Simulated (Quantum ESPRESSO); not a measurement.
**CoTe: spin-resolved density of states**

Where do the states of the two spins of CoTe lie?

Program: Quantum ESPRESSO 7.5. Level of theory: LDA with U = 3.5 eV on Co d (ortho-atomic projectors); plane waves with GBRV 1.5 LDA potentials, no spin-orbit coupling. Results are calculated unless marked as measured.

The database entry behind the starting cell differs from later determinations by our own check (0.1 to 0.3 % short, probably kX units), so it need not match the best structure at ambient conditions.

## (1) Set-up

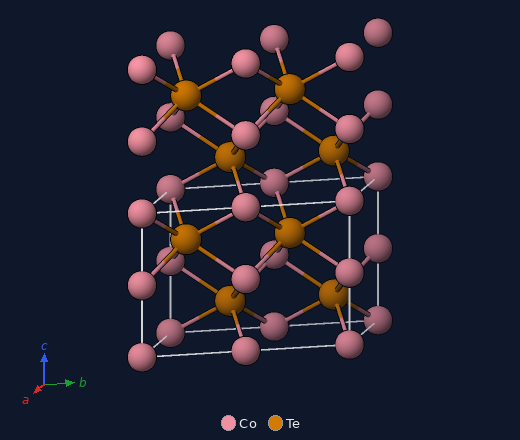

The cell as given, slightly off an axis (cobalt pink, tellurium orange). 1×1×2 cells are drawn. Bonds to atoms that aren't drawn are left out. Some periodic images of atoms are drawn too.

The cell comes from the Crystallography Open Database.

## (2) Ground-state run

This state came out lowest in a comparison of starts that is told elsewhere.

File pw.in:

```
&CONTROL
  calculation = 'scf'
  prefix = 'pwscf'
  outdir = './tmp'
  pseudo_dir = './pseudo'
  disk_io = 'low'
/
&SYSTEM
  ibrav = 0
  celldm(1) = 8
  nat = 8
  ntyp = 3
  ecutwfc = 40
  ecutrho = 280
  nbnd = 63
  occupations = 'smearing'
  smearing = 'fd'
  degauss = 0.00367493
  nspin = 2
  starting_magnetization(1) = 0.1765
  starting_magnetization(2) = -0.1765
  starting_magnetization(3) = 0
/
&ELECTRONS
  conv_thr = 1.6d-08
  electron_maxstep = 150
  mixing_beta = 0.3
/
ATOMIC_SPECIES
Co1    58.9332 co_lda_v1.2.uspp.F.UPF
Co2    58.9332 co_lda_v1.2.uspp.F.UPF
Te    127.6000 te_lda_v1.uspp.F.UPF
CELL_PARAMETERS alat
   0.9179344650370    0.0000000000000    0.0000000000000
  -0.9179344650370    1.5899091314596    0.0000000000000
   0.0000000000000    0.0000000000000    1.2661165034993
ATOMIC_POSITIONS crystal
Co1     0.0000000000    0.0000000000    0.0000000000
Co2     0.0000000000    0.5000000000    0.0000000000
Co2     0.0000000000    0.0000000000    0.5000000000
Co1     0.0000000000    0.5000000000    0.5000000000
Te      0.3333333333    0.3333333334    0.2500000000
Te      0.3333333333    0.8333333333    0.2500000000
Te      0.6666666667    0.1666666666    0.7500000000
Te      0.6666666667    0.6666666666    0.7500000000
K_POINTS automatic
6 3 6 0 0 0
HUBBARD {ortho-atomic}
U Co1-3d 3.5000
U Co2-3d 3.5000
```

Run with:

```
$ OMP_NUM_THREADS=1 mpirun -n 4 pw.x -nk 4 -in pw.in > pw.out
```

What it wrote:

```text
Program PWSCF v.7.5 starts

     Message from routine setup:
     using ibrav=0 with symmetry is DISCOURAGED, use correct ibrav instead

     K-points division:     npool     =       4
     Subspace diagonalization in iterative solution of the eigenvalue problem:

     bravais-lattice index     =            0
     lattice parameter (alat)  =       8.0000  a.u.
     unit-cell volume          =     946.0795 (a.u.)^3
     number of atoms/cell      =            8
     number of atomic types    =            3
     number of electrons       =        92.00
     number of Kohn-Sham states=           63
     kinetic-energy cutoff     =      40.0000  Ry
     charge density cutoff     =     280.0000  Ry
     scf convergence threshold =      1.6E-08
     mixing beta               =       0.3000
     number of iterations used =            8  plain     mixing
     Exchange-correlation= SLA  PZ   NOGX NOGC
                           (   1   1   0   0   0   0   0)
     Hubbard projectors: ortho-atomic
     Hubbard parameters of DFT+U (Dudarev formulation) in eV:
     U(Co1-3d) =  3.5000
     U(Co2-3d) =  3.5000

     Internal variables: lda_plus_u =T, lda_plus_u_kind = 0

     Internal variables: orbital_resolved =F, hub_pot_fix =F, apply_U = F

     celldm(1)=   8.000000  celldm(2)=   0.000000  celldm(3)=   0.000000
     celldm(4)=   0.000000  celldm(5)=   0.000000  celldm(6)=   0.000000

     crystal axes: (cart. coord. in units of alat)
               a(1) = (   0.917934   0.000000   0.000000 )
               a(2) = (  -0.917934   1.589909   0.000000 )
               a(3) = (   0.000000   0.000000   1.266117 )

     reciprocal axes: (cart. coord. in units 2 pi/alat)
               b(1) = (  1.089402  0.628967 -0.000000 )
               b(2) = (  0.000000  0.628967  0.000000 )
               b(3) = (  0.000000 -0.000000  0.789817 )

     PseudoPot. # 1 for Co read from file:
     co_lda_v1.2.uspp.F.UPF
     Pseudo is Ultrasoft + core correction, Zval = 17.0

     PseudoPot. # 2 for Co read from file:
     co_lda_v1.2.uspp.F.UPF
     Pseudo is Ultrasoft + core correction, Zval = 17.0

     PseudoPot. # 3 for Te read from file:
     te_lda_v1.uspp.F.UPF
     Pseudo is Ultrasoft + core correction, Zval =  6.0

     atomic species   valence    mass     pseudopotential
     Co1              17.00    58.93320     Co( 1.00)
     Co2              17.00    58.93320     Co( 1.00)
     Te                6.00   127.60000     Te( 1.00)

     Starting magnetic structure
     atomic species   magnetization
     Co1             0.176
     Co2            -0.176
     Te              0.000

      8 Sym. Ops., with inversion, found ( 4 have fractional translation)

   Cartesian axes

     site n.     atom                  positions (alat units)
         1        Co1    tau(   1) = (   0.0000000   0.0000000   0.0000000  )
         2        Co2    tau(   2) = (  -0.4589672   0.7949546   0.0000000  )
         3        Co2    tau(   3) = (   0.0000000   0.0000000   0.6330583  )
         4        Co1    tau(   4) = (  -0.4589672   0.7949546   0.6330583  )
         5        Te     tau(   5) = (  -0.0000000   0.5299697   0.3165291  )
         6        Te     tau(   6) = (  -0.4589672   1.3249243   0.3165291  )
         7        Te     tau(   7) = (   0.4589672   0.2649849   0.9495874  )
         8        Te     tau(   8) = (   0.0000000   1.0599394   0.9495874  )

     number of k points=    32  Fermi-Dirac smearing, width (Ry)=  0.0037
                       cart. coord. in units 2pi/alat
        k(    1) = (   0.0000000   0.0000000   0.0000000), wk =   0.0092593
        k(    2) = (   0.0000000   0.0000000   0.1316361), wk =   0.0185185
        k(    3) = (   0.0000000   0.0000000   0.2632722), wk =   0.0185185
        k(    4) = (   0.0000000   0.0000000  -0.3949084), wk =   0.0092593
        k(    5) = (   0.0000000   0.2096556   0.0000000), wk =   0.0185185
        [... 27 further k-points ...]

     Dense  grid:    74897 G-vectors     FFT dimensions: (  40,  80,  54)

     Smooth grid:    32307 G-vectors     FFT dimensions: (  30,  60,  48)

     Check: negative core charge=   -0.000012
     Generating pointlists ...
     new r_m :   0.2546 (alat units)  2.0371 (a.u.) for type    1
     new r_m :   0.2546 (alat units)  2.0371 (a.u.) for type    2
     new r_m :   0.2546 (alat units)  2.0371 (a.u.) for type    3

     Initial potential from superposition of free atoms

     starting charge      87.9992, renormalised to      92.0000

     STARTING HUBBARD OCCUPATIONS:

     =================== HUBBARD OCCUPATIONS ===================
     ------------------------ ATOM    1 ------------------------
     Tr[ns(  1)] (up, down, total) =   5.00000  2.00000  7.00000
     Atomic magnetic moment for atom   1 =   3.00000
     [... lines left out ...]
     ------------------------ ATOM    2 ------------------------
     Tr[ns(  2)] (up, down, total) =   2.00000  5.00000  7.00000
     Atomic magnetic moment for atom   2 =  -3.00000
     [... lines left out ...]
     ------------------------ ATOM    3 ------------------------
     Tr[ns(  3)] (up, down, total) =   2.00000  5.00000  7.00000
     Atomic magnetic moment for atom   3 =  -3.00000
     [... lines left out ...]
     ------------------------ ATOM    4 ------------------------
     Tr[ns(  4)] (up, down, total) =   5.00000  2.00000  7.00000
     Atomic magnetic moment for atom   4 =   3.00000
     [... lines left out ...]
     Number of occupied Hubbard levels =   28.0000

     Atomic wfc used for Hubbard projectors are orthogonalized

     Starting wfcs are   68 randomized atomic wfcs

     Self-consistent Calculation

     iteration #  1     ecut=    40.00 Ry     beta= 0.30
     Davidson diagonalization with overlap
     ethr =  1.00E-02,  avg # of iterations =  5.4

     =================== HUBBARD OCCUPATIONS ===================
     ------------------------ ATOM    1 ------------------------
     Tr[ns(  1)] (up, down, total) =   4.11791  0.94497  5.06288
     Atomic magnetic moment for atom   1 =   3.17294
     [... lines left out ...]
     ------------------------ ATOM    2 ------------------------
     Tr[ns(  2)] (up, down, total) =   0.94757  4.11719  5.06476
     Atomic magnetic moment for atom   2 =  -3.16962
     [... lines left out ...]
     ------------------------ ATOM    3 ------------------------
     Tr[ns(  3)] (up, down, total) =   0.94757  4.11719  5.06476
     Atomic magnetic moment for atom   3 =  -3.16962
     [... lines left out ...]
     ------------------------ ATOM    4 ------------------------
     Tr[ns(  4)] (up, down, total) =   4.11791  0.94497  5.06288
     Atomic magnetic moment for atom   4 =   3.17294
     [... lines left out ...]
     Number of occupied Hubbard levels =   20.2553

     total energy              =   -1287.10104162 Ry
     estimated scf accuracy    <      34.97398920 Ry

     total magnetization       =     0.00 Bohr mag/cell
     absolute magnetization    =    13.16 Bohr mag/cell

     iteration #  2     ecut=    40.00 Ry     beta= 0.30
     Davidson diagonalization with overlap
     ethr =  1.00E-02,  avg # of iterations =  3.0

     total energy              =   -1295.44989341 Ry
     estimated scf accuracy    <      37.83655201 Ry

     total magnetization       =    -0.00 Bohr mag/cell
     absolute magnetization    =     1.05 Bohr mag/cell

     [... further iterations left out ...]

     iteration # 19     ecut=    40.00 Ry     beta= 0.30
     Davidson diagonalization with overlap
     ethr =  1.44E-10,  avg # of iterations =  1.8

     total energy              =   -1298.92505835 Ry
     estimated scf accuracy    <       0.00000003 Ry

     total magnetization       =    -0.00 Bohr mag/cell
     absolute magnetization    =     6.29 Bohr mag/cell

     iteration # 20     ecut=    40.00 Ry     beta= 0.30
     Davidson diagonalization with overlap
     ethr =  3.01E-11,  avg # of iterations =  2.0

     Magnetic moment per site  (integrated on atomic sphere of radius R)
     atom   1 (R=0.255)  charge= 15.9470  magn=  1.3841
     atom   2 (R=0.255)  charge= 15.9470  magn= -1.3841
     atom   3 (R=0.255)  charge= 15.9470  magn= -1.3841
     atom   4 (R=0.255)  charge= 15.9470  magn=  1.3841
     atom   5 (R=0.255)  charge=  2.9608  magn=  0.0000
     atom   6 (R=0.255)  charge=  2.9608  magn=  0.0000
     atom   7 (R=0.255)  charge=  2.9608  magn=  0.0000
     atom   8 (R=0.255)  charge=  2.9608  magn=  0.0000

     End of self-consistent calculation

     =================== HUBBARD OCCUPATIONS ===================
     ------------------------ ATOM    1 ------------------------
     Tr[ns(  1)] (up, down, total) =   4.66302  3.27687  7.93989
     Atomic magnetic moment for atom   1 =   1.38615
     [... lines left out ...]
     ------------------------ ATOM    2 ------------------------
     Tr[ns(  2)] (up, down, total) =   3.27687  4.66302  7.93989
     Atomic magnetic moment for atom   2 =  -1.38615
     [... lines left out ...]
     ------------------------ ATOM    3 ------------------------
     Tr[ns(  3)] (up, down, total) =   3.27687  4.66302  7.93989
     Atomic magnetic moment for atom   3 =  -1.38615
     [... lines left out ...]
     ------------------------ ATOM    4 ------------------------
     Tr[ns(  4)] (up, down, total) =   4.66302  3.27687  7.93989
     Atomic magnetic moment for atom   4 =   1.38615
     [... lines left out ...]
     Number of occupied Hubbard levels =   31.7596

     [... lines left out ...]
     the Fermi energy is    12.4987 ev

!    total energy              =   -1298.92505838 Ry
     estimated scf accuracy    <       0.00000002 Ry
     smearing contrib. (-TS)   =      -0.00125838 Ry
     internal energy E=F+TS    =   -1298.92380000 Ry

     The total energy is F=E-TS. E is the sum of the following terms:
     one-electron contribution =    -959.53710465 Ry
     hartree contribution      =     527.80965860 Ry
     xc contribution           =    -187.78962660 Ry
     ewald contribution        =    -679.89886466 Ry
     Hubbard energy            =       0.49213731 Ry

     total magnetization       =    -0.00 Bohr mag/cell
     absolute magnetization    =     6.29 Bohr mag/cell

     convergence has been achieved in  20 iterations

=------------------------------------------------------------------------------=
   JOB DONE.
=------------------------------------------------------------------------------=
```

Elapsed: 2.9 min, on 4 MPI ranks of Arm Neoverse V1, shared host; peak memory 1.1 GiB; 12 min of CPU time.

Spin moment in the atom's sphere by atom:

| atom | spin moment in the atom's sphere (μB) |
| --- | --- |
| Co1 | 1.38 |
| Co2 | -1.38 |
| Co3 | -1.38 |
| Co4 | 1.38 |
| Te5 | 0.00 |
| Te6 | 0.00 |
| Te7 | 0.00 |
| Te8 | 0.00 |

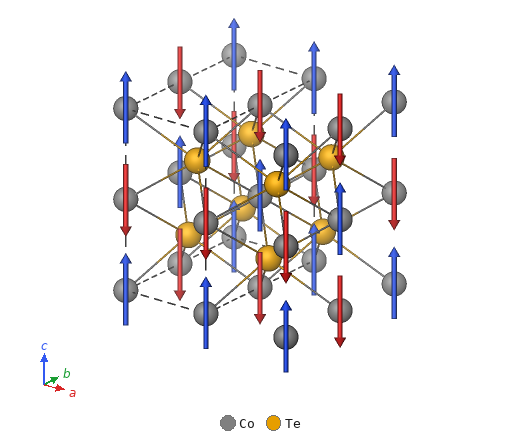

Spin moment in the atom's sphere as arrows, the longest 1.38 μB. Up and down stand for the sign. Arrows give size and sign along the axis of quantisation, drawn up and down the page. The two directions have two colours. Bonds to atoms that aren't drawn are left out. 2×1×1 cells are drawn. Some periodic images of atoms are drawn too.

This step gave:

```yaml
smearing_term_ts: 0.01712 eV
magnetization: 0 μB
absolute_magnetization: 6.287 μB
final_state: antiferromagnetic
```

[end of part 1 of 2]

[Logs and program files are shortened in this print: banners, set-up blocks, solver, clock and traceback lines can be left out without a mark of their own.]

[Logs are printed without paths, hosts, clocks, repeated set-up lines and the standing remarks that a program may print on its own settings, such as how far it seeks lower states.]

[Hosts, paths, dates, database ids (printed as entryN), source tags and the programs' standing remarks are cut or masked in the printed files.]

[Where a cell is said to come from a database of computed structures, the database is the Materials Project.]
